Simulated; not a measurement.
# Lattice dynamics of CaCd (Pm-3m), part 2 of 2

The cell of CaCd (Pm-3m) is at rest. What are its phonons? After the zone centre comes a 4×4×4 q mesh on a 12×12×12 k mesh.

DFT PBEsol, scalar-relativistic, plane waves, PAW; PAW set soft_1.

So far. Step 2 (Zone-centre response): Before it was imposed, the acoustic sum rule was missed by 1.7e-5 eV/Å². Small misses are needed for a sound result but don't prove that mesh and cutoff are converged. The lowest optical mode is real, 150 cm⁻¹.

**3. Response at finite wavevector**

Stability and thermal properties need the whole zone. Linear response on a 4×4×4 q mesh gives force constants as far as a supercell of that size would.

input.yaml reads:

```yaml
crystal:
  lattice:
    - [3.7695974723, 0.0, 0.0]
    - [0.0, 3.7695974723, 0.0]
    - [0.0, 0.0, 3.7695974723]
  atoms:
    - { symbol: Ca, position: [0.0, 0.0, 0.0] }
    - { symbol: Cd, position: [0.5, 0.5, 0.5] }
kpoints:
  mp_grid: { grid: [12, 12, 12] }
hamiltonian:
  xc: pbesol
  pseudopotentials: { kind: paw, paw: { folder: soft_1 }, xc_functional: pbe }
scf:
  occupations: { method: methfessel_paxton, width: 0.2 }
output:
  eigenvalues: true
phonons:
  method: dfpt
  qmesh: [4, 4, 4]
  temperatures: { t_max: 1000, t_step: 50 }
  qpath:
    path:
      - [[0.0, 0.0, 0.0], [0.0, 0.5, 0.0], [0.5, 0.5, 0.0], [0.0, 0.0, 0.0], [0.5, 0.5, 0.5], [0.0, 0.5, 0.0]]
      - [[0.5, 0.5, 0.5], [0.5, 0.5, 0.0]]
    npoints: 10
```

On the command line:

```
dft run input.yaml --threads 4 --pin off --max-ram 10240MiB --backend cpu --events-out ev --progress --plain --runs-dir out
```

Numbers of over 12 decimals in the logs are rounded to 6 here.

The log of the run:

```text
[...]
Crystal: 2 atoms, lattice volume = 53.565 Å³
Basis set: ecut = 420 eV, 1021 PW (Γ), exchange–correlation on 54×54×54 points (8 copies of the dense FFT grid, shifted against one another)
Bands: 19, of which v1, the nominal top of the filled ones, is band 15 counted from 1 (14 counted from 0)
Symmetry: 48 space group operations
k-points: 84 of 1728
[...]
SCF iter   1: F=—  HF=-9980.023295 eV  |F-HF|=—  |Δ(HF+E_count)|=         —  Δρ=7.16e-2  dr2=4.51e0  ethr=3.10e-3  ⟨swp⟩=5.7  Hψ=7867  notcnv=0
[...]
SCF iter  10: F=-9978.580221 eV  HF=-9978.580221 eV  |F-HF|=0.00e0  |Δ(HF+E_count)|=  1.86e-10  S|Δr|=    0.00e0  Δρ=1.28e-7  dr2=5.63e-12  ethr=1.00e-12  ⟨swp⟩=5.7  Hψ=6858  notcnv=0
SCF 1 converged in 10 iterations: F = -9978.580221 eV  dr2 = 5.63e-12
[...]
iter 1 solved again at ethr=3.14e-8 eV; its pass at ethr=3.10e-3 eV (dr2=9.41e-6 eV) is discarded
SCF iter   1: F=—  HF=-9978.580219 eV  |F-HF|=—  |Δ(HF+E_count)|=         —  Δρ=3.01e-7  dr2=3.34e-11  ethr=3.14e-8  ⟨swp⟩=3.1  Hψ=12137  notcnv=0
eigensolver tolerance schedule: the retry pair's looser diagonalisation over-reported the residual by 281523.11 of it (diagonalisation noise at an unbounded share of the residual, at the tolerance the schedule requests for it); recorded, not acted on — ethr = c·dr2/N_el stays at c = 1.0e-1
[...]
SCF iter   2: F=—  HF=-9978.580221 eV  |F-HF|=—  |Δ(HF+E_count)|=   1.34e-6  S|Δr|=    0.00e0  Δρ=1.04e-7  dr2=4.27e-12  ethr=1.00e-12  ⟨swp⟩=2.9  Hψ=7118  notcnv=0
SCF iter   3: F=-9978.580221 eV  HF=-9978.580221 eV  |F-HF|=1.82e-12  |Δ(HF+E_count)|=  1.82e-12  S|Δr|=    0.00e0  Δρ=6.44e-8  dr2=1.73e-12  ethr=1.00e-12  ⟨swp⟩=1.0  Hψ=3528  notcnv=0
SCF 2 converged in 3 iterations: F = -9978.580221 eV  dr2 = 1.73e-12
phonons: the bands overlap, so this run is a metal and interpolates without the dipole-dipole term. If the crystal is really an insulator or semiconductor, its LO-TO splitting is missing
NSCF: frozen V_eff on 84 k-points
[...]
DFPT response loops at q = (0, 0, 0) (fractional): preconditioner auto → Kerker (q_TF=auto, 2.477 Å⁻¹) (partly filled bands, converged f_vac=0.000); β = 1.00, the filter's whole step (`scf.mixing.beta` (0.50) is not read by the response loops under this deck's `scf.mixing.preconditioner`; to damp them name `kerker` or `kerker_dos`, under which they read `scf.mixing.beta`, and type it under 1.00, their step now; both keys bind the ground state too); Broyden in place of MSR1
[...]
SCF converged after 10 iterations
[...]
Free energy (F): -9978.580221 eV
[...]
Internal energy: -9978.580528 eV  (E = F + TS)
E sigma→0 (E₀):  -9978.580298 eV
Entropy (-TS):   0.000307 eV (0.153 meV/atom)
Fermi energy:    9.737834 eV
[...]
--- Band table (eV; the first three rows and the last of 84) ---
  k-point 0: bands = [... 11 lower, 1.2941, 1.2941, 3.3525, 11.2649, 11.2649, 14.1307, 14.1307, 14.1307]
  k-point 1: bands = [... 11 lower, 1.2893, 1.2953, 3.4366, 11.1186, 11.2795, 13.5476, 13.5476, 13.8991]
  k-point 2: bands = [... 11 lower, 1.2763, 1.2986, 3.6877, 10.5758, 11.3204, 13.0427, 13.0427, 13.6489]
  k-point 83: bands = [... 11 lower, 1.4748, 1.4748, 9.0981, 9.0981, 9.0981, 9.8246, 14.1264, 14.1264]
--- Phonons (Γ-DFPT): 2 representative perturbations + reference (Σ response iterations 7) ---
  ASR residual: 1.587e-5 → 0.000e0 eV/Å²; symmetrization residual: 7.502e-6 eV/Å²
  ASR residual per site (eV/Å²): 1.59e-5 9.55e-7
  Γ frequencies (cm⁻¹): 0.00 0.00 0.00 149.86 149.86 149.86
--- Phonons (arbitrary-q DFPT): 10 irreducible q on the 4×4×4 mesh ---
  q = [0.0000, 0.0000, 0.0000] (star 1, of the zone-centre solve; hermiticity 6.15e-6, symmetrization 4.97e-12): -0.00 0.00 0.00 149.86 149.86 149.86
  q = [0.0000, 0.0000, 0.2500] (star 6, 4 solved perturbations in 1848 linear systems a pass and spin channel, the states on 588 of 1728 k-point pairs; hermiticity 3.43e-6, symmetrization 5.45e-13): 52.92 52.92 58.35 142.79 142.79 156.63
[...]
q = [0.0000, 0.2500, -0.5000] (star 12, 6 solved perturbations on 588 of 1728 k-point pairs; hermiticity 2.03e-6, symmetrization 6.77e-14): 45.41 62.60 81.39 126.70 159.83 175.90
[...]
sum rule: each row above includes the acoustic sum rule's correction from the zone centre's row sums; it moved no ω² by more than (0.33 cm⁻¹)²
  mesh force constants: q→R imaginary residual 2.50e-18; ASR residual 1.587e-5 → 0.000e0 eV/Å²; symmetrization residual 3.997e-15 eV/Å²
  interpolated dispersion: 62 rows × 6 modes
  density of states and harmonic sums: on the 16×16×16 q-mesh, interpolated from the force constants of a 4×4×4 supercell (no non-analytic term)
  largest difference from the sums on the solved wave vectors: F 1.40e-2 eV, S 1.80e-5 and C_V 3.98e-6 eV/K
  zero-point energy: 0.040502 eV/cell   skipped modes (ω ≤ 0): 3   left out of the sums: 1.22e-4 of the cell's modes: C_V's classical limit lies that fraction below 3 k_B per atom; for a crystal, a wire or a layer, F and S can be off by more, and a phonons.interpolated_qmesh denser along its periods is the remedy for the sampling
```

Run time: 6.2 min. Hardware: 4 threads of Arm Neoverse V2, shared host; peak memory 2.4 GiB.

This step gave:

* sum-rule residual before enforcement: 1.59e-5 eV/Å²
* lowest frequency on the path: 0 cm⁻¹
* highest frequency on the path or at a solved wavevector: 181.7 cm⁻¹
* mean frequency: 108.9 cm⁻¹
* Debye temperature (second moment): 223 K
* logarithmic mean frequency: 95.6 cm⁻¹
* lowest mode on the q mesh (acoustic modes at Γ apart): 33.65 cm⁻¹
* zero-point energy per atom: 20.25 meV
* heat capacity at 300 K: 24.27 J/(mol atoms K)
* vibrational entropy at 300 K: 44.74 J/(mol atoms K)
* edges of the widest gap between branches, on path and mesh: 81.6, 118.9 cm⁻¹

Frequencies (cm⁻¹) solved at each irreducible wavevector; negative means imaginary. Frequencies by wavevector, by row:

| q in reciprocal lattice units | star | mode 1 | mode 2 | mode 3 | mode 4 | mode 5 | mode 6 |
| --- | --- | --- | --- | --- | --- | --- | --- |
| 0 0 0 | 1 | 0 | 0 | 0 | 149.9 | 149.9 | 149.9 |
| 0 0 0.25 | 6 | 52.9 | 52.9 | 58.4 | 142.8 | 142.8 | 156.6 |
| 0 0 -0.5 | 3 | 65.6 | 80 | 80 | 133.1 | 133.1 | 170.7 |
| 0 0.25 0.25 | 12 | 35.6 | 67.3 | 75.6 | 135.9 | 155.2 | 163.8 |
| 0 0.25 -0.5 | 12 | 45.4 | 62.6 | 81.4 | 126.7 | 159.8 | 175.9 |
| 0 -0.5 -0.5 | 3 | 33.6 | 33.6 | 81.5 | 118.9 | 180.7 | 180.7 |
| 0.25 0.25 0.25 | 8 | 59.7 | 59.7 | 70.5 | 149.5 | 162.7 | 162.7 |
| 0.25 0.25 -0.5 | 12 | 44 | 64.5 | 76 | 154.8 | 160.7 | 177.5 |
| 0.25 -0.5 -0.5 | 6 | 52.7 | 52.7 | 75.7 | 154.2 | 181.3 | 181.3 |
| -0.5 -0.5 -0.5 | 1 | 65.7 | 65.7 | 65.7 | 181.7 | 181.7 | 181.7 |

Interpolated from a 4×4×4 q mesh. The phonon branches at the labelled points (cm⁻¹):

| point | branch 1 | branch 2 | branch 3 | branch 4 | branch 5 | branch 6 |
| --- | --- | --- | --- | --- | --- | --- |
| Γ | 0 | 0 | 0 | 150 | 150 | 150 |
| X | 66 | 80 | 80 | 133 | 133 | 171 |
| M | 34 | 34 | 82 | 119 | 181 | 181 |
| Γ | 0 | 0 | 0 | 150 | 150 | 150 |
| R | 66 | 66 | 66 | 182 | 182 | 182 |
| X | 66 | 80 | 80 | 133 | 133 | 171 |
| jump to R | 66 | 66 | 66 | 182 | 182 | 182 |
| M | 34 | 34 | 82 | 119 | 181 | 181 |

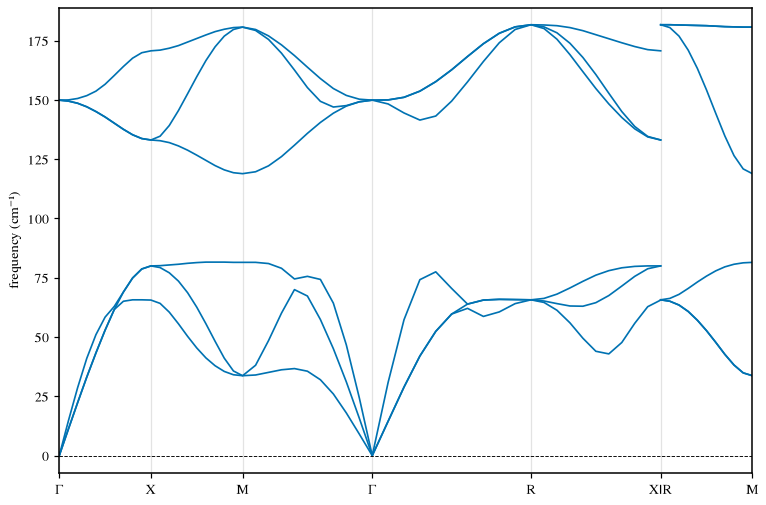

Phonon branches along the path.

The phonon density of states has structure finer than the step of the table below, so its rows give means over 10 cm⁻¹, whole bins alone (the curve runs from 1 to 183 cm⁻¹). Peaks (cm⁻¹: height): 45.0: 0.0726, 63.0: 0.0701, 75.0: 0.130, 141.0: 0.0680, 179.0: 0.0897.

Tetrahedra on a 16×16×16 mesh, mean over bins of 2 cm-1. Interpolated from a 4×4×4 q mesh. Table of phonon density of states by wavenumber; means over each step:

| wavenumber (cm⁻¹) | phonon density of states (1/cm⁻¹/cell) |
| --- | --- |
| 10 | 3.8e-4 |
| 20 | 0.00210 |
| 30 | 0.00664 |
| 40 | 0.0483 |
| 50 | 0.0544 |
| 60 | 0.0572 |
| 70 | 0.0674 |
| 80 | 0.0636 |
| 90 | 0 |
| 100 | 0 |
| 110 | 0 |
| 120 | 0.00383 |
| 130 | 0.0242 |
| 140 | 0.0546 |
| 150 | 0.0500 |
| 160 | 0.0471 |
| 170 | 0.0684 |

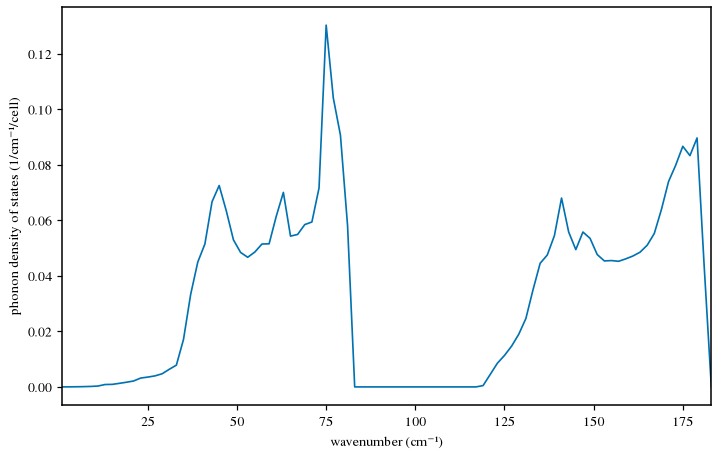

Phonon density of states, plotted against wavenumber.

The partial phonon density of states has structure finer than the step of the table below, so its rows give means over 10 cm⁻¹, whole bins alone (the curve runs from -10 to 197 cm⁻¹). Peaks (cm⁻¹: height): Ca 140.8: 0.0519, 161.6: 0.0513, 177.2: 0.0809; Cd 44.6: 0.0572, 75.8: 0.106.

Phonopy on the run's constants, 15x15x15 mesh, Gaussian sigma 2.0 cm-1. Interpolated from a 4×4×4 q mesh. Partial phonon density of states against wavenumber; means over each step; values in 1/cm⁻¹/cell:

| wavenumber (cm⁻¹) | Ca | Cd |
| --- | --- | --- |
| 0 | 2.3e-5 | 6.5e-5 |
| 10 | 1.3e-4 | 3.9e-4 |
| 20 | 5.9e-4 | 0.00183 |
| 30 | 0.00158 | 0.00685 |
| 40 | 0.00597 | 0.0409 |
| 50 | 0.00564 | 0.0476 |
| 60 | 0.00399 | 0.0522 |
| 70 | 0.00285 | 0.0654 |
| 80 | 9.4e-4 | 0.0626 |
| 90 | 1.2e-6 | 3.7e-4 |
| 100 | 0 | 0 |
| 110 | 1.1e-5 | 0 |
| 120 | 0.00488 | 3.8e-5 |
| 130 | 0.0240 | 9.7e-4 |
| 140 | 0.0480 | 0.00454 |
| 150 | 0.0452 | 0.00541 |
| 160 | 0.0435 | 0.00385 |
| 170 | 0.0624 | 0.00399 |
| 180 | 0.0500 | 0.00291 |
| 190 | 2.5e-4 | 9.7e-6 |

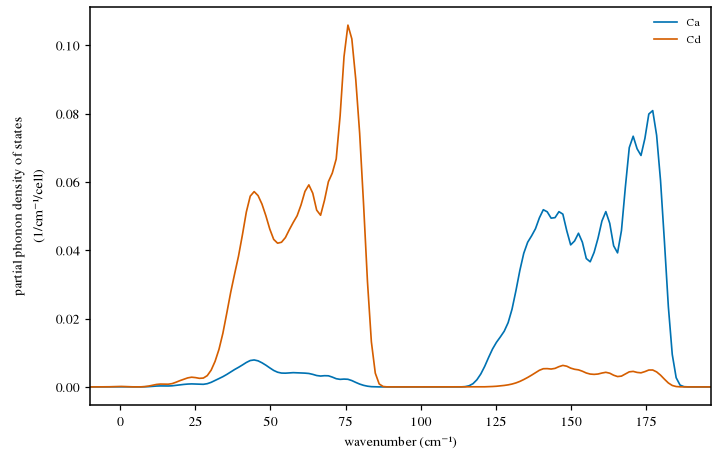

Partial phonon density of states against wavenumber.

Second derivatives of the energy by pair, one row for each kind of neighbour of each atom listed. Each entry sums the pair over the periodic images of the supercell that the q mesh stands for, and in a polar crystal it holds the long-range dipole part too. Force constants by pair, by row:

| atom | neighbour | distance (Å) | third of the trace (eV/Å²) | along the pair's line (eV/Å²) |
| --- | --- | --- | --- | --- |
| Ca1 | itself | 0 | 3.457 | – |
| Ca1 | Cd | 3.265 | -0.2895 | -0.8583 |
| Ca1 | Ca | 3.77 | -0.1812 | -0.5087 |
| Ca1 | Ca | 5.331 | 0.0168 | 0.0593 |
| Ca1 | Cd | 6.251 | -0.0044 | -0.0149 |
| Ca1 | Ca | 6.529 | -0.0172 | -0.0684 |
| Cd2 | itself | 0 | 2.252 | – |
| Cd2 | Ca | 3.265 | -0.2895 | -0.8583 |
| Cd2 | Cd | 3.77 | 0.0644 | 0.2251 |
| Cd2 | Cd | 5.331 | -0.0064 | -0.0147 |
| Cd2 | Ca | 6.251 | -0.0044 | -0.0149 |
| Cd2 | Cd | 6.529 | -0.0049 | -0.0205 |

Harmonic thermodynamic functions per atom, from the density of states. Interpolated from a 4×4×4 q mesh. Thermodynamic functions, by row:

| T (K) | F_vib (meV/atom) | S (J/mol-atom/K) | C_V (J/mol-atom/K) |
| --- | --- | --- | --- |
| 0 | 20.25 | 0 | 0 |
| 50 | 18.74 | 8.34 | 12.59 |
| 100 | 11.33 | 19.78 | 19.95 |
| 200 | -17.78 | 35.04 | 23.47 |
| 300 | -59.43 | 44.74 | 24.27 |
| 400 | -109.6 | 51.77 | 24.56 |
| 500 | -166.2 | 57.26 | 24.69 |
| 600 | -228 | 61.77 | 24.77 |
| 700 | -294 | 65.59 | 24.81 |
| 800 | -363.8 | 68.91 | 24.84 |
| 900 | -436.7 | 71.84 | 24.86 |
| 1000 | -512.6 | 74.46 | 24.88 |

Harmonic mean-square displacement, third of the trace. Interpolated from a 4×4×4 q mesh. Mean square displacements, by row:

| T (K) | Ca1 U_eq (Å²) | Cd2 U_eq (Å²) |
| --- | --- | --- |
| 0 | 0.00316 | 0.00252 |
| 100 | 0.00546 | 0.00704 |
| 300 | 0.01392 | 0.02017 |
| 600 | 0.02734 | 0.04015 |

Symmetry leaves 10 wavevectors to solve. The lowest mode among them, the acoustic zeros apart, lies at q = (0, -0.5, -0.5) and is real, 33.6 cm⁻¹.

**4. Another isotope, element Ca, natural mass 40.078 amu**

An isotope changes the mass and not the force constants, so no new electronic calculation is needed; the shifts show which modes move this element.

The same force constants with the mass of Ca changed from 40.078 to 47.953 u (phonopy, no LO-TO term). Both lists are sorted by frequency; levels can cross, so a row need not hold one and the same mode. Modes under 3 cm⁻¹ are left out. Isotope shifts, by row:

| q | rank | natural mass (cm⁻¹) | changed mass (cm⁻¹) |
| --- | --- | --- | --- |
| 0 0 0 | 4 | 149.9 | 140.5 |
| 0 0 0 | 5 | 149.9 | 140.5 |
| 0 0 0 | 6 | 149.9 | 140.5 |
| 0 0 0.25 | 1 | 52.92 | 51.93 |
| 0 0 0.25 | 2 | 52.92 | 51.93 |
| 0 0 0.25 | 3 | 58.35 | 57.78 |
| 0 0 0.25 | 4 | 142.8 | 133 |
| 0 0 0.25 | 5 | 142.8 | 133 |
| 0 0 0.25 | 6 | 156.6 | 144.6 |
| 0 0 -0.5 | 1 | 65.56 | 65.56 |
| 0 0 -0.5 | 2 | 79.99 | 79.99 |
| 0 0 -0.5 | 3 | 79.99 | 79.99 |
| 0 0 -0.5 | 4 | 133.1 | 121.7 |
| 0 0 -0.5 | 5 | 133.1 | 121.7 |
| 0 0 -0.5 | 6 | 170.7 | 156.1 |
| 0 0.25 0.25 | 1 | 35.57 | 35.02 |
| 0 0.25 0.25 | 2 | 67.31 | 66.37 |
| 0 0.25 0.25 | 3 | 75.58 | 75.58 |
| 0 0.25 0.25 | 4 | 135.9 | 126 |
| 0 0.25 0.25 | 5 | 155.2 | 141.9 |
| 0 0.25 0.25 | 6 | 163.8 | 152.1 |

A mode of this element alone would shift by -8.58 %. The highest zone-centre frequency without the field goes from 149.9 to 140.5 cm⁻¹ (-6.3 %). The product of the frequency ratios over all optical modes at Γ is 0.824; the product rule, (m/m′)^(3k/2) (M′/M)^(3/2) with k = 1 such atoms and M the mass of the cell, gives 0.824.

**5. Isotope substitution, element Cd, natural mass 112.414 amu**

The same for Cd, from 112.41 to 115.90 u.

A mode of this element alone would shift by -1.52 %. The highest zone-centre frequency without the field goes from 149.9 to 149.3 cm⁻¹ (-0.4 %). The product of the frequency ratios over all optical modes at Γ is 0.988; the product rule, (m/m′)^(3k/2) (M′/M)^(3/2) with k = 1 such atoms and M the mass of the cell, gives 0.988.

**6. Results**

- space group (within 0.01 Å): Pm-3m
- volume per atom: 26.8 Å³
- electronic character: no gap on this mesh
- highest optical mode at the zone centre (no LO-TO term): 150 cm⁻¹
- lowest optical zone-centre mode: 150 cm⁻¹
- lowest mode on the q mesh (acoustic modes at Γ apart): 33.6 cm⁻¹
- highest frequency on the path or at a solved wavevector: 182 cm⁻¹
- zero-point energy per atom: 20.2 meV
- heat capacity at 300 K: 24.3 J/(mol atoms K)
- vibrational entropy at 300 K: 44.7 J/(mol atoms K)
- Debye temperature (second moment): 223 K
- imaginary modes on the 4×4×4 q mesh: none

In words: The structure is a minimum as far as tested: no mode is imaginary at the 10 irreducible wavevectors of the 4×4×4 mesh, and the softest away from the acoustic zeros lies at 34 cm⁻¹. The optical modes at Γ form one degenerate level at 150 cm⁻¹. The highest mode in this list at Γ, 149.9 cm⁻¹, is mostly motion of Ca (74 % of the kinetic energy). On the path and the mesh, the widest gap between branches runs from 82 to 119 cm⁻¹. With no gap, or one that is small against the smearing, the frequencies hang on the k mesh and the smearing, most of all near Kohn anomalies. The PAW files were made for PBE and serve the other functionals too. These are harmonic frequencies at zero temperature: anharmonic shifts, linewidths and thermal expansion are left out.

[Logs are printed without paths, hosts, clocks, repeated set-up lines and the standing remarks that a program may print on its own settings, such as how far it seeks lower states.]

[Hosts, paths, dates, database ids (printed as entryN), source tags and the programs' standing remarks are cut or masked in the printed files.]
